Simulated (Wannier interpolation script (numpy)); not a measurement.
# Anomalous Hall conductivity of MnPt₃ by two programs

MnPt₃, cubic, space group Pm3̄m (No. 221); a = 3.900 Å. The same cell went through two programs with PBE and spin–orbit coupling: the unnamed code with norm-conserving potentials and a cutoff of 1040 eV, Quantum ESPRESSO with norm-conserving potentials and 1116 eV. Both sets of Wannier functions (4 × 4 × 4 k-points) were summed by one script, so the plot compares the states and their Wannier functions, not the sum. Counted along the magnetisation, which points along a body diagonal of the cube, with Fermi occupations at 300 K.

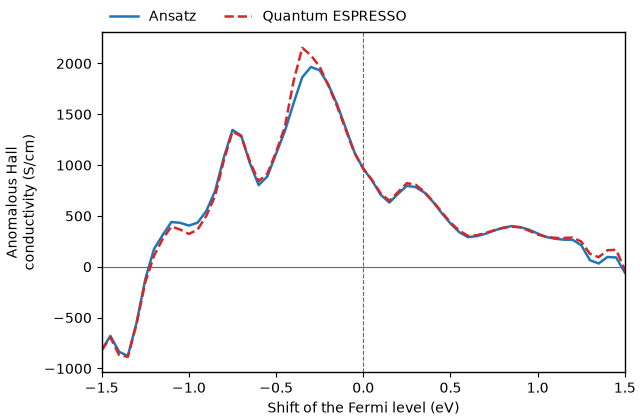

At the Fermi level the anomalous Hall conductivity is 964 with the unnamed code and 966 S/cm with Quantum ESPRESSO. Over the range shown the curves lie at most 289 S/cm apart, at −0.35 eV, or 13 % of the largest value. Impurity scattering (skew scattering, side jump) isn't included.

Values given without a source come from calculations.

Wall times in the study that this comes from, which may hold more runs than are used here (PBE, spin-orbit, MnPt3, 4 atoms), on shared hosts:

| program | run | k-mesh | cutoff | hardware | wall time |
| --- | --- | --- | --- | --- | --- |
| Wannier interpolation script | sums over meshes up to 64×64×64 | 4×4×4 | 1040 eV | 8 threads of Arm Neoverse N1 | 7.5 min |
| Quantum ESPRESSO's pw.x | SCF | 6×6×6 | 1115.7 eV | 8 MPI ranks of Arm Neoverse N1 | 4.6 min |
| Quantum ESPRESSO's pw.x | states at fixed density | 4×4×4 | 1115.7 eV | 8 MPI ranks of Arm Neoverse N1 | 12 min |
| Wannier interpolation script | sums over meshes up to 64×64×64 | 4×4×4 | 1115.7 eV | 8 threads of Arm Neoverse N1 | 5.2 min |

Each time is that of one step. Some steps read the files of earlier runs, which need not all be listed here.
